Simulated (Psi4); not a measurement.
# B3LYP/6-31G(d) (Cartesian functions) run of SiHCl3 (trichlorosilane)

Aim: the energy change on altering one bond length of SiHCl3 (trichlorosilane) at B3LYP/6-31G* (Cartesian functions), from 2 runs. 

Program for the calculation: Psi4 1.11.

2 further runs of the same task are left out: 2 set aside as unsound or not needed. Runs told in other sessions of the task aren't counted.

**Measured values to compare with.**

NIST CCCBDB quotes, for the gas: dipole moment 0.86 D.

The runs below are set against these values where they give the same quantity.

### 1 The system as given

The species is SiHCl3 (5 atoms), meant as a singlet with charge 0. As SMILES, `Cl[SiH](Cl)Cl`. The shape is that of a PBE0-D4/def2-TZVP optimisation.

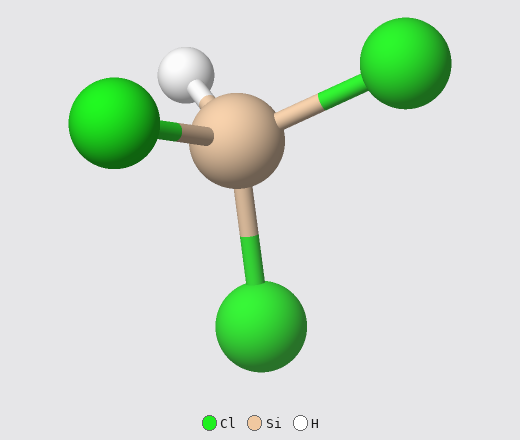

The structure, seen from a chosen angle (chlorine green, silicon light orange, hydrogen white).

### 2 Energy and forces at B3LYP/6-31G(d) (Cartesian functions)

File cl3hsi.in:

```
memory 2200 MB

molecule {
  0 1
  Cl
  Si 1 R2
  Cl 2 R3 1 A3
  Cl 2 R4 3 A4 1 D4
  H 2 R5 3 A5 1 D5

  R2 = 2.029671
  R3 = 2.029635
  A3 = 109.49501
  R4 = 2.029674
  A4 = 109.49494
  D4 = -120.06075
  R5 = 1.469038
  A5 = 109.44024
  D5 = 119.96989
  symmetry c1
}

set basis 6-31G*
set puream false
set e_convergence 1e-09
set d_convergence 1e-08
set scf_type pk
set dft_radial_points 99
set dft_spherical_points 590

result, w = gradient("b3lyp", return_wfn=True)
oeprop(w, "MULLIKEN_CHARGES", "QUADRUPOLE", "LOWDIN_CHARGES")
print_variables()
```

Run with:

```sh
$ psi4 -n 1 cl3hsi.in cl3hsi.out
```

cl3hsi.out:

```text
Psi4 1.11 release

gradient() will perform analytic gradient computation.

   => Loading Basis Set <=

    Name: 6-31G*
    Role: ORBITAL
    Keyword: BASIS

         ---------------------------------------------------------
                                   SCF
                              RKS Reference
                        1 Threads,   2098 MiB Core
         ---------------------------------------------------------

  ==> Geometry <==

    Molecular point group: c1
    Full point group: C1

    Geometry (in Angstrom), charge = 0, multiplicity = 1:

       Center              X                  Y                   Z               Mass
    ------------   -----------------  -----------------  -----------------  -----------------
         CL          -0.423460719808     0.244190211942    -1.857084094510    34.968852682000
         SI          -0.423460719808     0.244190211942     0.172586905490    27.976926534650
         CL          -0.423460719808    -1.669086948887     0.849926361800    34.968852682000
         CL           1.232503198228     1.202554629326     0.850006784096    34.968852682000
         H           -1.623518183249     0.936032303415     0.661758910361     1.007825032230

  Running in c1 symmetry.

  Rotational constants: A =      0.08175  B =      0.08174  C =      0.04387 [cm^-1]
  Rotational constants: A =   2450.65841  B =   2450.52504  C =   1315.19316 [MHz]
  Nuclear repulsion =  338.990824912152789

  Charge       = 0
  Multiplicity = 1
  Electrons    = 66
  Nalpha       = 33
  Nbeta        = 33

  ==> Algorithm <==

  SCF Algorithm Type is PK.
  DIIS enabled.
  MOM disabled.
  Fractional occupation disabled.
  Guess Type is SAD.
  Energy threshold   = 1.00e-09
  Density threshold  = 1.00e-08
  Integral threshold = 1.00e-12

  ==> Primary Basis <==

  Basis Set: 6-31G*
    Blend: 6-31G*
    Number of shells: 34
    Number of basis functions: 78
    Number of Cartesian functions: 78
    Spherical Harmonics?: false
    Max angular momentum: 2

  ==> DFT Potential <==

   => LibXC <=

    Version 7.1.2

   => Composite Functional: B3LYP <=

    B3LYP Hyb-GGA Exchange-Correlation Functional

    Deriv               =              1
    GGA                 =           TRUE
    Meta                =          FALSE

    Exchange Hybrid     =           TRUE
    MP2 Hybrid          =          FALSE

   => Exchange Functionals <=

    0.0800   Slater exchange
    0.7200         Becke 88

   => Exact (HF) Exchange <=

    0.2000               HF

   => Correlation Functionals <=

    0.1900   Vosko, Wilk & Nusair (VWN5_RPA)
    0.8100   Lee, Yang & Parr

   => LibXC Density Thresholds  <==

    XC_HYB_GGA_XC_B3LYP:  1.00E-15

   => Molecular Quadrature <=

    Radial Scheme          =       TREUTLER
    Pruning Scheme         =           NONE
    Nuclear Scheme         =       TREUTLER

    Blocking Scheme        =         OCTREE
    BS radius alpha        =              1
    Pruning alpha          =              1
    Radial Points          =             99
    Spherical Points       =            590
    Total Points           =         272721
    Total Blocks           =           2066
    Max Points             =            256
    Max Functions          =             74
    Weights Tolerance      =       1.00E-15

  ==> Integral Setup <==

  Using in-core PK algorithm.
   Calculation information:
      Number of atoms:                   5
      Number of AO shells:              34
      Number of primitives:            112
      Number of atomic orbitals:        78
      Number of basis functions:        78

      Integral cutoff                 1.00e-12
      Number of threads:                 1

  Performing in-core PK
  Using 9495642 doubles for integral storage.
  We computed 149564 shell quartets total.
  Whereas there are 177310 unique shell quartets.

  ==> DiskJK: Disk-Based J/K Matrices <==

    J tasked:                  Yes
    K tasked:                  Yes
    wK tasked:                  No
    Memory [MiB]:             1100
    Schwarz Cutoff:          1E-12

  Cached 100.0% of DFT collocation blocks in 0.462 [GiB].

  Minimum eigenvalue in the overlap matrix is 7.8876441492E-03.
  Reciprocal condition number of the overlap matrix is 1.4117260651E-03.
    Using symmetric orthogonalization.

  ==> Pre-Iterations <==

  SCF Guess: Superposition of Atomic Densities via on-the-fly atomic UHF (no occupation information).

   -------------------------
    Irrep   Nso     Nmo
   -------------------------
     A         78      78
   -------------------------
    Total      78      78
   -------------------------

  ==> Iterations <==

                        Total Energy        Delta E     RMS |[F,P]|

   @RKS iter SAD: -1670.87120708463704   -1.67087e+03   0.00000e+00
   @RKS iter   1: -1670.78160596577345    8.96011e-02   3.72943e-03 DIIS/ADIIS
   @RKS iter   2: -1670.79952912198974   -1.79232e-02   2.97545e-03 DIIS/ADIIS
   @RKS iter   3: -1670.82723913242739   -2.77100e-02   3.19770e-04 DIIS/ADIIS
   @RKS iter   4: -1670.82761308883619   -3.73956e-04   1.07943e-04 DIIS/ADIIS
   @RKS iter   5: -1670.82765438925253   -4.13004e-05   9.70768e-06 DIIS
   @RKS iter   6: -1670.82765475234805   -3.63096e-07   2.99356e-06 DIIS
   @RKS iter   7: -1670.82765478058514   -2.82371e-08   3.20821e-07 DIIS
   @RKS iter   8: -1670.82765478100259   -4.17458e-10   3.09161e-08 DIIS
   @RKS iter   9: -1670.82765478100418   -1.59162e-12   4.53266e-09 DIIS
  Energy and wave function converged.

  ==> Post-Iterations <==

   Electrons on quadrature grid:
      Ntotal   =   66.0000004579 ; deviation = 4.579e-07

    Orbital Energies [Eh]
    ---------------------

    Doubly Occupied:

       1A   -101.564830     2A   -101.564829     3A   -101.564824
       4A    -66.254455     5A     -9.484805     6A     -9.484791
       7A     -9.484787     8A     -7.246187     9A     -7.246184
      10A     -7.246168    11A     -7.239745    12A     -7.239739
      13A     -7.239735    14A     -7.239695    15A     -7.239682
      16A     -7.239679    17A     -5.396245    18A     -3.756150
      19A     -3.756150    20A     -3.752887    21A     -0.886013
      22A     -0.847791    23A     -0.847790    24A     -0.562435
      25A     -0.443321    26A     -0.442862    27A     -0.442860
      28A     -0.369918    29A     -0.369916    30A     -0.349329
      31A     -0.349327    32A     -0.346523    33A     -0.334810

    Virtual:

      34A     -0.012221    35A      0.005941    36A      0.005943
      37A      0.081827    38A      0.144335    39A      0.190817
      40A      0.194246    41A      0.194250    42A      0.350402
      43A      0.350403    44A      0.384996    45A      0.384996
      46A      0.390470    47A      0.470327    48A      0.472092
      49A      0.472094    50A      0.494570    51A      0.494570
      52A      0.512659    53A      0.559253    54A      0.559254
      55A      0.662734    56A      0.682895    57A      0.686127
      58A      0.686144    59A      0.828703    60A      0.839920
      61A      0.841586    62A      0.841587    63A      0.845242
      64A      0.852395    65A      0.852398    66A      0.888912
      67A      0.888913    68A      0.933467    69A      0.997330
      70A      0.997339    71A      1.059114    72A      1.244061
      73A      1.293472    74A      1.293498    75A      2.848535
      76A      4.231497    77A      4.231505    78A      4.266947

    Final Occupation by Irrep:
              A
    DOCC [    33 ]
    NA   [    33 ]
    NB   [    33 ]

  @RKS Final Energy: -1670.82765478100418

   => Energetics <=

    Nuclear Repulsion Energy =            338.9908249121527888
    One-Electron Energy =               -2983.1921489130495502
    Two-Electron Energy =                1058.8712559717678232
    DFT Exchange-Correlation Energy =     -85.4975867518750476
    Empirical Dispersion Energy =           0.0000000000000000
    VV10 Nonlocal Energy =                  0.0000000000000000
    Total Energy =                      -1670.8276547810041848

Computation Completed

Properties will be evaluated at   0.000000,   0.000000,   0.000000 [a0]

Properties computed using the SCF density matrix

 Multipole Moments:

 ------------------------------------------------------------------------------------
     Multipole            Electronic (a.u.)      Nuclear  (a.u.)        Total (a.u.)
 ------------------------------------------------------------------------------------

 L = 1.  Multiply by 2.5417464519 to convert [e a0] to [Debye]
 Dipole X            :          1.5376670           -1.8842050           -0.3465381
 Dipole Y            :         -0.8864880            1.0863647            0.1998767
 Dipole Z            :         -0.6267927            0.7680026            0.1412099
 Magnitude           :                                                    0.4242400

 ------------------------------------------------------------------------------------

	total time  =          5 seconds =       0.08 minutes

         ------------------------------------------------------------
                                   SCF GRAD
         ------------------------------------------------------------

  ==> Geometry <==

    Molecular point group: c1
    Full point group: C1

    Geometry (in Angstrom), charge = 0, multiplicity = 1:

       Center              X                  Y                   Z               Mass
    ------------   -----------------  -----------------  -----------------  -----------------
         CL          -0.423460719808     0.244190211942    -1.857084094510    34.968852682000
         SI          -0.423460719808     0.244190211942     0.172586905490    27.976926534650
         CL          -0.423460719808    -1.669086948887     0.849926361800    34.968852682000
         CL           1.232503198228     1.202554629326     0.850006784096    34.968852682000
         H           -1.623518183249     0.936032303415     0.661758910361     1.007825032230

  Nuclear repulsion =  338.990824912152789

  ==> Basis Set <==

  Basis Set: 6-31G*
    Blend: 6-31G*
    Number of shells: 34
    Number of basis functions: 78
    Number of Cartesian functions: 78
    Spherical Harmonics?: false
    Max angular momentum: 2

  ==> DirectJKGrad: Integral-Direct SCF Gradients <==

    Gradient:                    1
    J tasked:                  Yes
    K tasked:                  Yes
    wK tasked:                  No
    Integrals threads:           1
    Schwarz Cutoff:          1E-12

  ==> DFT Potential <==

   => LibXC <=

    Version 7.1.2

   => Composite Functional: B3LYP <=

    B3LYP Hyb-GGA Exchange-Correlation Functional

    Deriv               =              1
    GGA                 =           TRUE
    Meta                =          FALSE

    Exchange Hybrid     =           TRUE
    MP2 Hybrid          =          FALSE

   => Exchange Functionals <=

    0.0800   Slater exchange
    0.7200         Becke 88

   => Exact (HF) Exchange <=

    0.2000               HF

   => Correlation Functionals <=

    0.1900   Vosko, Wilk & Nusair (VWN5_RPA)
    0.8100   Lee, Yang & Parr

   => LibXC Density Thresholds  <==

    XC_HYB_GGA_XC_B3LYP:  1.00E-15

   => Molecular Quadrature <=

    Radial Scheme          =       TREUTLER
    Pruning Scheme         =           NONE
    Nuclear Scheme         =       TREUTLER

    Blocking Scheme        =         OCTREE
    BS radius alpha        =              1
    Pruning alpha          =              1
    Radial Points          =             99
    Spherical Points       =            590
    Total Points           =         272721
    Total Blocks           =           2066
    Max Points             =            256
    Max Functions          =             74
    Weights Tolerance      =       1.00E-15

  -Total Gradient:
     Atom            X                  Y                   Z
    ------   -----------------  -----------------  -----------------
       1        0.000643858511    -0.000375572803     0.010612975074
       2        0.006513732220    -0.003761622686    -0.002654277417
       3        0.000644722969     0.009897479450    -0.003898897424
       4       -0.008227637282    -0.005509929639    -0.003890018501
       5        0.000424072070    -0.000253047429    -0.000169538204

	total time  =          3 seconds =       0.05 minutes

Properties will be evaluated at   0.000000,   0.000000,   0.000000 [a0]
OEProp: No title given, name of density matrix used for the following properties is 'SCF density'

 Multipole Moments:

 ------------------------------------------------------------------------------------
     Multipole            Electronic (a.u.)      Nuclear  (a.u.)        Total (a.u.)
 ------------------------------------------------------------------------------------

 L = 1.  Multiply by 2.5417464519 to convert [e a0] to [Debye]
 Dipole X            :          1.5376670           -1.8842050           -0.3465381
 Dipole Y            :         -0.8864880            1.0863647            0.1998767
 Dipole Z            :         -0.6267927            0.7680026            0.1412099
 Magnitude           :                                                    0.4242400

 L = 2.  Multiply by 1.3450342976 to convert [e a0^2] to [Debye ang]
 Quadrupole XX       :       -170.0238769          132.3694195          -37.6544574
 Quadrupole XY       :       -116.8621276          116.0126434           -0.8494842
 Quadrupole XZ       :        -82.6013803           82.0010134           -0.6003670
 Quadrupole YY       :       -305.2836446          266.6459188          -38.6377258
 Quadrupole YZ       :         47.6232299          -47.2770044            0.3462255
 Quadrupole ZZ       :       -339.0199173          300.1370818          -38.8828355
 Traceless XX        :        101.4186027         -100.6813872            0.7372155
 Traceless YY        :        -33.8411650           33.5951121           -0.2460529
 Traceless ZZ        :        -67.5774377           67.0862751           -0.4911626

 ------------------------------------------------------------------------------------
  Mulliken Charges: (a.u.)
   Center  Symbol    Alpha    Beta     Spin     Total
       1    CL     8.58668  8.58668  0.00000 -0.17336
       2    SI     6.73340  6.73340  0.00000  0.53321
       3    CL     8.58667  8.58667  0.00000 -0.17335
       4    CL     8.58668  8.58668  0.00000 -0.17336
       5     H     0.50657  0.50657  0.00000 -0.01315

   Total alpha = 33.00000, Total beta = 33.00000, Total charge =  0.00000

  Lowdin Charges: (a.u.)
   Center  Symbol    Alpha    Beta     Spin     Total
       1    CL     8.56147  8.56147  0.00000 -0.12294
       2    SI     6.80726  6.80726  0.00000  0.38547
       3    CL     8.56240  8.56240  0.00000 -0.12479
       4    CL     8.56381  8.56381  0.00000 -0.12762
       5     H     0.50506  0.50506  0.00000 -0.01012

  Total alpha = 33.00000, Total beta = 33.00000, Total charge =  0.00000

  Variable Map:
  ----------------------------------------------------------------------------
  "CURRENT ENERGY"              =>   -1670.827654781004
  "CURRENT REFERENCE ENERGY"    =>   -1670.827654781004
  "DD SOLVATION ENERGY"         =>       0.000000000000
  "DFT FUNCTIONAL TOTAL ENERGY" =>   -1670.827654781004
  "DFT TOTAL ENERGY"            =>   -1670.827654781004
  "DFT VV10 ENERGY"             =>       0.000000000000
  "DFT XC ENERGY"               =>     -85.497586751875
  "GRID ELECTRONS ALPHA"        =>      33.000000228942
  "GRID ELECTRONS BETA"         =>      33.000000228942
  "GRID ELECTRONS TOTAL"        =>      66.000000457884
  "NUCLEAR REPULSION ENERGY"    =>     338.990824912153
  "ONE-ELECTRON ENERGY"         =>   -2983.192148913050
  "PCM POLARIZATION ENERGY"     =>       0.000000000000
  "PE ENERGY"                   =>       0.000000000000
  "SCF ITERATION ENERGY"        =>   -1670.827654781004
  "SCF ITERATIONS"              =>       9.000000000000
  "SCF TOTAL ENERGY"            =>   -1670.827654781004
  "TWO-ELECTRON ENERGY"         =>    1058.871255971768
  "XC GRID RADIAL POINTS"       =>      99.000000000000
  "XC GRID SPHERICAL POINTS"    =>     590.000000000000
  "XC GRID TOTAL POINTS"        =>  272721.000000000000

  Array Variable Map:
  ----------------------------------------------------------------------------
  "CURRENT DIPOLE"              =>      -0.346538057958 ... 0.141209903118 1 by 3
  "CURRENT GRADIENT"            =>       0.000643858511 ... -0.000169538204 5 by 3
  "DFT TOTAL GRADIENT"          =>       0.000643858511 ... -0.000169538204 5 by 3
  "DIPOLE"                      =>      -0.346538057958 ... 0.141209903118 1 by 3
  "QUADRUPOLE"                  =>     -37.654457409309 ... -38.882835493209 1 by 6
  "SCF DIPOLE"                  =>      -0.346538057958 ... 0.141209903118 1 by 3
  "SCF TOTAL ENERGIES"          =>   -1670.871207084637 ... -1670.827654781004 1 by 10
  "SCF TOTAL GRADIENT"          =>       0.000643858511 ... -0.000169538204 5 by 3

    Psi4 run time: 0:00:07.90
```

It took 8.7 s on 1 thread of AMD EPYC 9R45 (Zen 5), shared host; peak memory 0.76 GiB.

(Continued in part 2 of 2.)
